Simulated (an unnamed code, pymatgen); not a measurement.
# Lattice constants of LuPO₄: measured and computed

LuPO₄ in the tetragonal space group I4₁/amd, with a = 6.790 Å and c = 5.956 Å, as measured (doi:10.2138/am.2009.2899). The cell and the atoms were relaxed at zero pressure with six functionals in the unnamed code.

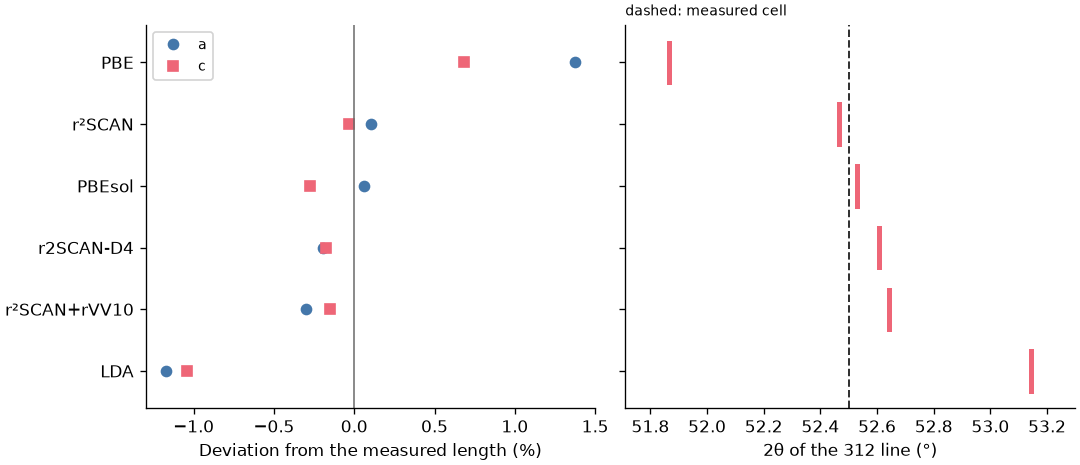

PBEsol and r²SCAN come closest to the measured volume (−0.2 % and +0.2 %); LDA gives the smallest cell (−3.3 %) and PBE the largest (+3.5 %). LDA, PBEsol and PBE follow in their usual order: LDA binds most strongly, PBE least. The dispersion correction in r²SCAN+rVV10 makes the cell's volume 0.9 % smaller than with r²SCAN alone. In a powder pattern that matters: with Cu Kα₁ radiation (1.5406 Å) the (312) line stands at 52.50° for the measured cell and between 51.86° and 53.14° for the computed ones. The computed cells leave out thermal expansion and zero-point motion, which usually make a real cell slightly larger; it was measured at 298.15 K.

| functional | a (Å) | c (Å) | volume (%) |
| --- | --- | --- | --- |
| measured | 6.790 | 5.956 |  |
| LDA | 6.710 | 5.894 | −3.3 |
| r²SCAN+rVV10 | 6.769 | 5.947 | −0.8 |
| r2SCAN-D4 | 6.776 | 5.945 | −0.6 |
| PBEsol | 6.794 | 5.940 | −0.2 |
| r²SCAN | 6.797 | 5.954 | +0.2 |
| PBE | 6.883 | 5.997 | +3.5 |

Wall times of the underlying runs (LuPO4), all on 4 threads of Intel Xeon Platinum 8488C (Sapphire Rapids), shared host:

| program | run | level | atoms | k-mesh | cutoff | wall time |
| --- | --- | --- | --- | --- | --- | --- |
| pymatgen | X-ray powder pattern | – | – | – | – | 1.4 s |
| unnamed code | cell relaxation | PBEsol | 12 | 6×6×6 | 420 eV | 31 s |
| unnamed code | cell relaxation | r2SCAN+rVV10 | 12 | 6×6×6 | 500 eV | 49 s |
| unnamed code | cell relaxation | r2SCAN-D4 | 12 | 6×6×6 | 500 eV | 37 s |
| unnamed code | cell relaxation | r2SCAN | 12 | 6×6×6 | 500 eV | 34 s |
| unnamed code | cell relaxation | LDA | 12 | 6×6×6 | 420 eV | 26 s |
| unnamed code | cell relaxation | PBE | 12 | 6×6×6 | 420 eV | 29 s |
